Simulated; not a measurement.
**V_N-Sr_Al (+2) in a 72-atom cell of AlN (P6_3mc)**

One charge state (+2) of a complex in AlN (P6_3mc), run in a cell of 72 host atoms with 1 site emptied and Sr put on another atom's site.

Method: plane-wave PAW DFT, r2SCAN; relaxation and single points of a defect supercell at fixed charge in a uniform background.

### 1. The structure

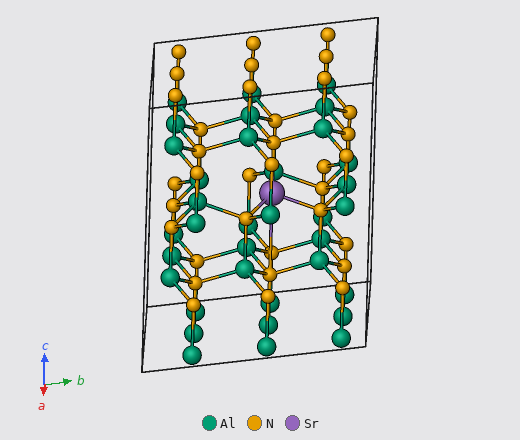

The cell as given, slightly off an axis (aluminium teal, nitrogen orange, strontium purple).

The cell holds 71 atoms: 35 Al, 35 N and 1 Sr. Its edges and angles: a = 9.320 Å, b = 9.320 Å, c = 9.956 Å, α = 90.0°, β = 90.0°, γ = 120.0°. It derives from AlN (space group P6_3mc). Nearest the centre at fractional (0.667, 0.500, 0.470): Sr57 at 0.94 Å, Al33 at 2.37 Å, N63 at 2.37 Å, Al26 at 2.39 Å, N66 at 2.39 Å, N58 at 2.39 Å, Al34 at 2.39 Å, N59 at 2.92 Å. The cell carries charge +2.

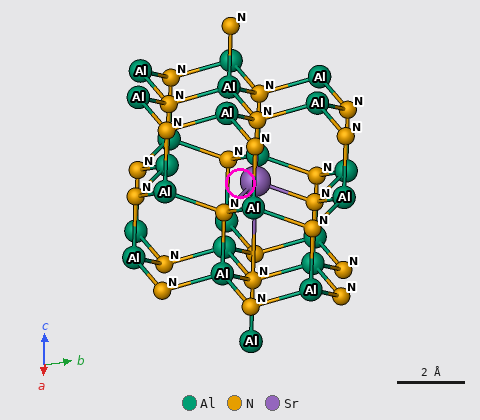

The atoms within 5 Å of the centre. A ring marks the centre wherever it is empty.

Structure file:

```xyz
71
Lattice="9.3196 0.0000 0.0000 -4.6598 8.0710 0.0000 0.0000 0.0000 9.9565" Properties=species:S:1:pos:R:3 pbc="T T T"
Al    1.5533    0.8968    2.4852
Al    0.0000    1.7936    4.9743
N     1.5533    0.8968    4.3848
N     0.0000    1.7936    1.8957
Al    1.5533    0.8968    7.4634
Al    0.0000    1.7936    9.9525
N     1.5533    0.8968    9.3631
N     0.0000    1.7936    6.8739
Al    0.0000    3.5871    2.4852
Al   -1.5533    4.4839    4.9743
N     0.0000    3.5871    4.3848
N    -1.5533    4.4839    1.8957
Al    0.0000    3.5871    7.4634
Al   -1.5533    4.4839    9.9525
N     0.0000    3.5871    9.3631
N    -1.5533    4.4839    6.8739
Al   -1.5533    6.2774    2.4852
Al   -3.1065    7.1742    4.9743
N    -1.5533    6.2774    4.3848
N    -3.1065    7.1742    1.8957
Al   -1.5533    6.2774    7.4634
Al   -3.1065    7.1742    9.9525
N    -1.5533    6.2774    9.3631
N    -3.1065    7.1742    6.8739
Al    4.6598    0.8968    2.4852
Al    3.1065    1.7936    4.9743
N     4.6598    0.8968    4.3848
N     3.1065    1.7936    1.8957
Al    4.6598    0.8968    7.4634
Al    3.1065    1.7936    9.9525
N     4.6598    0.8968    9.3631
N     3.1065    1.7936    6.8739
Al    3.1065    3.5871    2.4852
Al    1.5533    4.4839    4.9743
N     1.5533    4.4839    1.8957
Al    3.1065    3.5871    7.4634
Al    1.5533    4.4839    9.9525
N     3.1065    3.5871    9.3631
N     1.5533    4.4839    6.8739
Al    1.5533    6.2774    2.4852
Al    0.0000    7.1742    4.9743
N     1.5533    6.2774    4.3848
N     0.0000    7.1742    1.8957
Al    1.5533    6.2774    7.4634
Al    0.0000    7.1742    9.9525
N     1.5533    6.2774    9.3631
N     0.0000    7.1742    6.8739
Al    7.7663    0.8968    2.4852
Al    6.2130    1.7936    4.9743
N     7.7663    0.8968    4.3848
N     6.2130    1.7936    1.8957
Al    7.7663    0.8968    7.4634
Al    6.2130    1.7936    9.9525
N     7.7663    0.8968    9.3631
N     6.2130    1.7936    6.8739
Al    6.2130    3.5871    2.4852
Sr    4.6598    4.4839    4.9743
N     6.2130    3.5871    4.3848
N     4.6598    4.4839    1.8957
Al    6.2130    3.5871    7.4634
Al    4.6598    4.4839    9.9525
N     6.2130    3.5871    9.3631
N     4.6598    4.4839    6.8739
Al    4.6598    6.2774    2.4852
Al    3.1065    7.1742    4.9743
N     4.6598    6.2774    4.3848
N     3.1065    7.1742    1.8957
Al    4.6598    6.2774    7.4634
Al    3.1065    7.1742    9.9525
N     4.6598    6.2774    9.3631
N     3.1065    7.1742    6.8739
```

The host's dielectric constants go in as inputs: (4.49, 4.49, 4.72) for the electrons alone, (8.15, 8.15, 9.65) with the ions, computed on the host (DFPT, PBEsol, on the r2SCAN cell), and a cell off the functional's own equilibrium shifts the ionic part.

The cell's shortest repeat is 9.3 Å.

The total moment is held at 2 μB.

### 2. Geometry, r2SCAN

Random displacements of about 0.05 Å break the site symmetry at the start, so that the relaxation can reach a distorted minimum if there is one. Forces are taken at one point at (¼, ¼, ¼). The cell holds 2 electrons fewer than the neutral one, with a uniform background that keeps it neutral on the whole. The moment is locked at 2 μB to get this spin state; other moments, where tried, are runs of their own.

qp2_M2.relax/input.yaml

```yaml
crystal:
  lattice:
    - [9.31956554, 9.0e-08, 0.0]
    - [-4.65978284, 8.07098046, 0.0]
    - [0.0, 0.0, 9.95647772]
  atoms:
    - { symbol: Al, position: [0.22222222, 0.11111111, 0.24960167] }
    - { symbol: Al, position: [0.11111111, 0.22222222, 0.49960167] }
    - { symbol: "N", position: [0.22222222, 0.11111111, 0.44039833] }
    - { symbol: "N", position: [0.11111111, 0.22222222, 0.19039833] }
    - { symbol: Al, position: [0.22222222, 0.11111111, 0.74960167] }
    - { symbol: Al, position: [0.11111111, 0.22222222, 0.99960167] }
    - { symbol: "N", position: [0.22222222, 0.11111111, 0.94039833] }
    - { symbol: "N", position: [0.11111111, 0.22222222, 0.69039833] }
    - { symbol: Al, position: [0.22222222, 0.44444444, 0.24960167] }
    - { symbol: Al, position: [0.11111111, 0.55555556, 0.49960167] }
    - { symbol: "N", position: [0.22222222, 0.44444444, 0.44039833] }
    - { symbol: "N", position: [0.11111111, 0.55555556, 0.19039833] }
    - { symbol: Al, position: [0.22222222, 0.44444444, 0.74960167] }
    - { symbol: Al, position: [0.11111111, 0.55555556, 0.99960167] }
    - { symbol: "N", position: [0.22222222, 0.44444444, 0.94039833] }
    - { symbol: "N", position: [0.11111111, 0.55555556, 0.69039833] }
    - { symbol: Al, position: [0.22222222, 0.77777778, 0.24960167] }
    - { symbol: Al, position: [0.11111111, 0.88888889, 0.49960167] }
    - { symbol: "N", position: [0.22222222, 0.77777778, 0.44039833] }
    - { symbol: "N", position: [0.11111111, 0.88888889, 0.19039833] }
    - { symbol: Al, position: [0.22222222, 0.77777778, 0.74960167] }
    - { symbol: Al, position: [0.11111111, 0.88888889, 0.99960167] }
    - { symbol: "N", position: [0.22222222, 0.77777778, 0.94039833] }
    - { symbol: "N", position: [0.11111111, 0.88888889, 0.69039833] }
    - { symbol: Al, position: [0.55555556, 0.11111111, 0.24960167] }
    - { symbol: Al, position: [0.44444444, 0.22222222, 0.49960167] }
    - { symbol: "N", position: [0.55555556, 0.11111111, 0.44039833] }
    - { symbol: "N", position: [0.44444444, 0.22222222, 0.19039833] }
    - { symbol: Al, position: [0.55555556, 0.11111111, 0.74960167] }
    - { symbol: Al, position: [0.44444444, 0.22222222, 0.99960167] }
    - { symbol: "N", position: [0.55555556, 0.11111111, 0.94039833] }
    - { symbol: "N", position: [0.44444444, 0.22222222, 0.69039833] }
    - { symbol: Al, position: [0.55555556, 0.44444444, 0.24960167] }
    - { symbol: Al, position: [0.44444444, 0.55555556, 0.49960167] }
    - { symbol: "N", position: [0.44444444, 0.55555556, 0.19039833] }
    - { symbol: Al, position: [0.55555556, 0.44444444, 0.74960167] }
    - { symbol: Al, position: [0.44444444, 0.55555556, 0.99960167] }
    - { symbol: "N", position: [0.55555556, 0.44444444, 0.94039833] }
    - { symbol: "N", position: [0.44444444, 0.55555556, 0.69039833] }
    - { symbol: Al, position: [0.55555556, 0.77777778, 0.24960167] }
    - { symbol: Al, position: [0.44444444, 0.88888889, 0.49960167] }
    - { symbol: "N", position: [0.55555556, 0.77777778, 0.44039833] }
    - { symbol: "N", position: [0.44444444, 0.88888889, 0.19039833] }
    - { symbol: Al, position: [0.55555556, 0.77777778, 0.74960167] }
    - { symbol: Al, position: [0.44444444, 0.88888889, 0.99960167] }
    - { symbol: "N", position: [0.55555556, 0.77777778, 0.94039833] }
    - { symbol: "N", position: [0.44444444, 0.88888889, 0.69039833] }
    - { symbol: Al, position: [0.88888889, 0.11111111, 0.24960167] }
    - { symbol: Al, position: [0.77777778, 0.22222222, 0.49960167] }
    - { symbol: "N", position: [0.88888889, 0.11111111, 0.44039833] }
    - { symbol: "N", position: [0.77777778, 0.22222222, 0.19039833] }
    - { symbol: Al, position: [0.88888889, 0.11111111, 0.74960167] }
    - { symbol: Al, position: [0.77777778, 0.22222222, 0.99960167] }
    - { symbol: "N", position: [0.88888889, 0.11111111, 0.94039833] }
    - { symbol: "N", position: [0.77777778, 0.22222222, 0.69039833] }
    - { symbol: Al, position: [0.88888889, 0.44444444, 0.24960167] }
    - { symbol: Sr, position: [0.77777778, 0.55555556, 0.49960167] }
    - { symbol: "N", position: [0.88888889, 0.44444444, 0.44039833] }
    - { symbol: "N", position: [0.77777778, 0.55555556, 0.19039833] }
    - { symbol: Al, position: [0.88888889, 0.44444444, 0.74960167] }
    - { symbol: Al, position: [0.77777778, 0.55555556, 0.99960167] }
    - { symbol: "N", position: [0.88888889, 0.44444444, 0.94039833] }
    - { symbol: "N", position: [0.77777778, 0.55555556, 0.69039833] }
    - { symbol: Al, position: [0.88888889, 0.77777778, 0.24960167] }
    - { symbol: Al, position: [0.77777778, 0.88888889, 0.49960167] }
    - { symbol: "N", position: [0.88888889, 0.77777778, 0.44039833] }
    - { symbol: "N", position: [0.77777778, 0.88888889, 0.19039833] }
    - { symbol: Al, position: [0.88888889, 0.77777778, 0.74960167] }
    - { symbol: Al, position: [0.77777778, 0.88888889, 0.99960167] }
    - { symbol: "N", position: [0.88888889, 0.77777778, 0.94039833] }
    - { symbol: "N", position: [0.77777778, 0.88888889, 0.69039833] }
  host:
    repeats: [3, 3, 2]
    atoms:
      - { symbol: Al, position: [0.66666667, 0.33333333, 0.49920333] }
      - { symbol: Al, position: [0.33333333, 0.66666667, 0.99920333] }
      - { symbol: "N", position: [0.66666667, 0.33333333, 0.88079667] }
      - { symbol: "N", position: [0.33333333, 0.66666667, 0.38079667] }
total_charge: 2
basis:
  ecutwfc: 500
  xc_grid: 2
hamiltonian:
  xc: r2scan
  pseudopotentials: { kind: paw, paw: { folder: soft_1 } }
kpoints:
  mp_grid: { grid: [1, 1, 1], shift: [0.25, 0.25, 0.25] }
magnetization:
  spin_polarized: true
  initial_magnetization: 2
  spin_locking: { lock_magnetization: hard }
scf:
  occupations: { method: fixed }
  max_iter: 60
output:
  forces: true
  charged_corrections:
    epsilon: [4.49, 4.49, 4.72]
    static_epsilon: [8.15, 8.15, 9.65]
    defect_position: [0.666667, 0.5, 0.47]
relax:
  f_tol: 0.02
  max_steps: 80
  random_displacement: { amplitude: 0.05, seed: 8857 }
checkpoint:
  write: "../qp2_M2.relax.run"
  compress: false
  write_wavefunctions: true
  write_every: 100000
```

Started as:

```
> dft run input.yaml --threads 4 --pin off --max-ram 15073MiB --backend cpu --events-out ev --progress --plain --runs-dir out
```

Numbers of over 12 decimals in the logs are rounded to 6 here.

What it wrote:

```text
[... repeated set-up lines and file paths are left out, and long positions are rounded to six places ...]
Warning: This run holds its total moment fixed (magnetization.spin_locking.lock_magnetization: hard) and mixes its density by anderson or broyden (scf.mixing.algorithm, typed or taken by auto). [...]
Engine: dft, aarch64-unknown-linux-gnu
Pseudopotentials: kind: paw
Pseudopotential: Al, paw, valence charge 3, recommended cutoff 500 eV (meta_gga), soft_1/Al.paw
Pseudopotential: N, paw, valence charge 5, recommended cutoff 500 eV (meta_gga), soft_1/N.paw
Pseudopotential: Sr, paw, valence charge 10, recommended cutoff 500 eV (meta_gga), soft_1/Sr.paw
Functional definition: r2SCAN
  parameter k0 = 0.174
  parameter k1 = 0.065
  parameter a1 = 4.9479
  exchange = r2scan_x(k0 = k0, k1 = k1, a1 = a1)
  correlation = r2scan_c
Crystal: 71 atoms, lattice volume = 748.907 Å³
Basis set: ecut = 500 eV, 18913 PW (Γ), exchange–correlation on 144×144×150 points (8 copies of the dense FFT grid, shifted against one another)
Bands: 216, of which v1, the nominal top of the filled ones, is band 144 counted from 1 (143 counted from 0)
Symmetry: 1 space group operations
k-points: 1
Non-local potential: Al, projectors of the file, l = 0: 2, l = 1: 2, l = 2: 1
Non-local potential: N, projectors of the file, l = 0: 2, l = 1: 2, l = 2: 1
Non-local potential: Sr, projectors of the file, l = 0: 3, l = 1: 2, l = 2: 2
PAW form: soft (Blöchl's): semilocal exchange-correlation on the pseudo side does not see the compensation charge
PAW frozen core: Al, regenerated for the run's functional (the file was generated under x = pbe(κ = 0.804, μ = 0.219515), c = pbe(β = 0.066725))
PAW frozen core: N, regenerated for the run's functional (the file was generated under x = pbe(κ = 0.804, μ = 0.219515), c = pbe(β = 0.066725))
PAW frozen core: Sr, regenerated for the run's functional (the file was generated under x = pbe(κ = 0.804, μ = 0.219515), c = pbe(β = 0.066725))
PAW one-centre angular grid: Al, 302 points (default); XC on 160 Gauss nodes
PAW one-centre angular grid: N, 302 points (default); XC on 160 Gauss nodes
PAW one-centre angular grid: Sr, 302 points (default); XC on 160 Gauss nodes
Initial density: superposition of atomic densities (chi_scale 0.1, normalization cell, long waves kept (reshape's long-wave potential 0.37 eV rms))
Starting moments: Σ|m| = 2 μB on 71 of 71 sites
Initial wavefunctions: pseudopotential atomic-orbital guess
Functional: x = r2scan, c = r2scan; τ floored in thin density (d = 2e-4 eV/Å³)
SCF iter   1: F=—  HF=-36103.790450 eV  |F-HF|=—  |Δ(HF+E_count)|=         —  Δρ=7.05e-2 (↑7.05e-2 ↓7.03e-2)  dr2=2.00e2  dr2_τ=5.12e0  dr2_m=1.77e-1  M=2.000 μB ∫|m|=2.006 μB  β_m=1.20  ethr=3.10e-3  ⟨swp⟩=6.0  Hψ=1698  notcnv=0  defer=138
preconditioner: auto → Resta (q_TF=auto, 2.327 Å⁻¹)  ε∞=3.3  [insulator: Δε(μ)=0.105 eV  Ē_g=14.926 eV  n_scr=156 (ndim 8)  ℏωp=22.8 eV  f_vac=0.000  ε∞_Penn≈3.3]
spin=Collinear: Resta preconditioning applied to the charge; magnetization (m = ρ↑ − ρ↓) channel mixes plain (no charge-response kernel on spin).
SCF iter   2: F=—  HF=-36063.100721 eV  |F-HF|=—  |Δ(HF+E_count)|=    4.07e1  Δρ=3.66e-2 (↑3.66e-2 ↓3.61e-2)  dr2=5.90e1  dr2_τ=4.03e-1  dr2_m=7.00e-3  M=2.000 μB ∫|m|=2.232 μB  β_m=1.20  ethr=3.10e-3  ⟨swp⟩=3.5  Hψ=757  notcnv=0  defer=139  κ⁻¹=1.0e0(r=1)
SCF iter   3: F=—  HF=-36055.612328 eV  |F-HF|=—  |Δ(HF+E_count)|=    7.49e0  Δρ=2.22e-2 (↑1.79e-2 ↓2.22e-2)  dr2=7.64e0  dr2_τ=1.29e-1  dr2_m=3.10e-1  M=2.000 μB ∫|m|=2.453 μB  β_m=1.20  ethr=3.10e-3  ⟨swp⟩=3.5  Hψ=755  notcnv=0  defer=140  κ⁻¹=9.9e-2(r=2)
SCF iter   4: F=—  HF=-36056.068882 eV  |F-HF|=—  |Δ(HF+E_count)|=   4.57e-1  Δρ=1.42e-2 (↑1.38e-2 ↓1.42e-2)  dr2=3.68e0  dr2_τ=4.23e-2  dr2_m=7.96e-3  M=2.000 μB ∫|m|=2.294 μB  β_m=1.20  ethr=2.65e-3  ⟨swp⟩=2.0  Hψ=701  notcnv=0  defer=140  κ⁻¹=1.3e-2(r=3)
[...]
Stability not checked: this state was not tested for a lower state beside it, because the mixer in use, unlike msr1, does not test its closes by its own steps (another_mixer; see scf.mixing.algorithm and scf.lower_state_search)
Magnetization: 2.0000 μB (145.0000 up, 143.0000 down)
Absolute magnetization: 2.1925 μB (∫|ρ↑−ρ↓|, with the PAW one-centre terms)
Spin contamination: 0.0106 ħ² per cell (⟨S²⟩ above its minimum at these occupations)
Per-site moments (μB) at R_I (Å): [(-0.000159765, 0.774268), (-0.000587473, 0.775397), (0.049781, 0.745144), [... 68 left out ...]
Free energy (F): -36064.851812 eV
Harris-Foulkes:  -36064.851812 eV  (|F-HF|=1.92e-8)
Internal energy: -36064.851812 eV  (E = F + TS)
E sigma→0 (E₀):  -36064.851812 eV
Fermi energy:    7.944339 (↑ 8.300731, ↓ 7.207662) eV
--- Per-component energies (eV) ---
  E_band       = 338.579822
  E_kinetic    = 5745.720022
  E_local      = -8074.121909  (includes V_loc(G=0)·N_el)
  E_nonlocal   = 1761.162019
  E_hartree    = 2930.264422
  E_xc         = -3522.101150
  E_vxc        = -4277.885001  (∫ρ·V_xc dr)
  E_paw        = -23886.452568  (= ΣΔE_a)
  E_vpaw       = -904.964531  (= ΣTr[D̂ρ^β])
  E_aug_tail   = 0.000303  (compensation charges beyond the density's cutoff)
  E_vtau       = 228.140020  (kinetic-family band-sum trace: ∫τ·v_τ [+ j·A + Jᵃ·Aᵃ] dr)
  E_ewald      = -11016.038363
  E_core_change = -3.284588  (= ΣΔE_core)
  E_smearing   = -0.000000  (= −TS)
  E_closure    = -0.000000  (closes the sum)
  E_deformation_potential = 34.966226  (in the stress; not in F)
  Σ components = -36064.851812   (vs F -36064.851812, Δ=0.00e0)
--- Forces (eV/Å), atoms counted from 1 ---
  atom   1  Al    -0.00000598    -0.00177354    -0.00025426
  atom   2  Al    -0.00782070    -0.00581922     0.00272902
  [... 23 atoms left out ...]
  atom  26  Al     0.01043004     0.00612464     0.01134578
  [... 6 atoms left out ...]
  atom  33  Al    -0.00656444    -0.00287061     0.00566477
  atom  34  Al     0.00806839     0.00840009     0.01006899
  [... 1 atom left out ...]
  atom  36  Al    -0.01223465    -0.00769619    -0.00466923
  [... 20 atoms left out ...]
  atom  57  Sr    -0.01468343    -0.00751553     0.00420295
  atom  58  N      0.00860194    -0.00582480    -0.00162141
  atom  59  N      0.00364192     0.00075439    -0.01160618
  [... 3 atoms left out ...]
  atom  63  N      0.00687755     0.00412491    -0.00628045
  atom  64  Al    -0.00284985     0.01782950     0.01053754
  [... 1 atom left out ...]
  atom  66  N     -0.00177316     0.01000157    -0.00217491
  [... 5 atoms left out ...]
  max |Σ_I F_I| component: 1.20e-2 eV/Å
--- Charged-cell corrections in eV (Makov–Payne, q = +2.000 e, ε = [8.150, 8.150, 9.650]) ---
  F (periodic)     = -36064.851812  (uncorrected; the corrections below are reported, never added to it)
  E_corr1          = +1.051110  (monopole, q²α_M/2ε̄L, of the cell on which ε is isotropic)
  F Makov-Payne    = -36063.800702  (F + E_corr1; no measured alignment; for a localised charge, not one spread in a band: unchecked)
  no potential alignment in this run, which stands beside a crystal: run the host's input off dft write-host-input, and read the two finished runs by dft place-levels (neither reads a slab, a wire or a sheet, whose cell leaves a vacuum)
--- Band table (eV) ---
  k-point 0 ↑: bands = ["-26.7008", "-9.2259", "-9.0596", "-8.7460", [... 208 left out ...] "17.9263", "17.9468", "18.0418", "18.0646"]
  k-point 0 ↓: bands = ["-26.5969", "-8.9951", "-8.8403", "-8.6970", [... 208 left out ...] "17.9570", "17.9780", "18.0664", "18.0989"]
--- Relaxed structure (10 steps of the walk, 8 accepted, 0 SCFs on fresh bases) ---
  F+E_penalty+E_count = -36064.85181235 eV   max|allowed force component| = 1.778e-2 eV/Å
  atoms:
    - { symbol: Al, position: [0.223052, 0.111874, 0.250139] }
    - { symbol: Al, position: [0.109741, 0.221101, 0.500741] }
    [... 23 atoms left out ...]
    - { symbol: Al, position: [0.426258, 0.199181, 0.510688] }
    [... 6 atoms left out ...]
    - { symbol: Al, position: [0.555626, 0.444067, 0.179098] }
    - { symbol: Al, position: [0.425766, 0.559002, 0.510787] }
    [... 1 atom left out ...]
    - { symbol: Al, position: [0.554513, 0.443545, 0.765081] }
    [... 20 atoms left out ...]
    - { symbol: Sr, position: [0.737021, 0.536715, 0.479562] }
    - { symbol: N, position: [0.903720, 0.425294, 0.429643] }
    - { symbol: N, position: [0.783390, 0.557989, 0.193865] }
    [... 3 atoms left out ...]
    - { symbol: N, position: [0.775109, 0.553802, 0.720524] }
    - { symbol: Al, position: [0.895441, 0.787188, 0.240310] }
    [... 1 atom left out ...]
    - { symbol: N, position: [0.905474, 0.814730, 0.428868] }
    [... 5 atoms left out ...]
[key lines of the parts left out:]
SCF converged after 2 iterations
```

The job ended after 6.6 min (4 threads of Arm Neoverse V2, shared host; peak memory 2.6 GiB).

(Continued in part 2 of 2.)

[Logs are printed without paths, hosts, clocks, repeated set-up lines and the standing remarks that a program may print on its own settings, such as how far it seeks lower states.]

[Hosts, paths, dates, database ids (printed as entryN), source tags and the programs' standing remarks are cut or masked in the printed files.]

[A defect's name tells the site on which it was built; relaxed atoms can leave that site.]

[For some hosts the program warned that the k-mesh of the response run may be too coarse for force constants and the static dielectric constant; such warnings are not shown here.]
